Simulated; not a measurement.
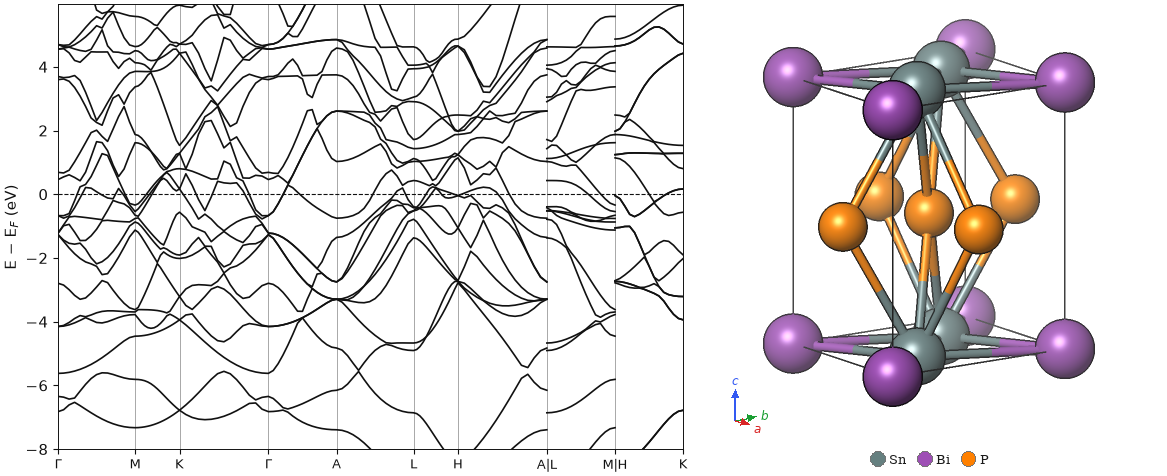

What does this figure show?

Band structure of Sn₂BiP₃, space group P6/mmm, 6 atoms in the cell, beside the structure. Method: DFT PBE, scalar-relativistic, plane waves, PAW, no spin polarisation, 12×12×8 k mesh, 420 eV cutoff, Gaussian smearing of 0.1 eV. Energies are counted from the Fermi level.

A metal: 4 bands cross the Fermi level along this path. Bands cross the Fermi level on every line of the path. At L the nearest levels lie 0.40 eV below and 0.43 eV above the Fermi level.

The structure is an invented one, so it need not be a known or stable phase. Spin-orbit coupling is left out, which matters for Bi.

Timing: the PBE single point behind this (6 atoms in its input) needed 2.1 min of wall time on one thread of Arm Neoverse V1, with a peak memory of 0.87 GiB. The host was shared, and the program was a development build.
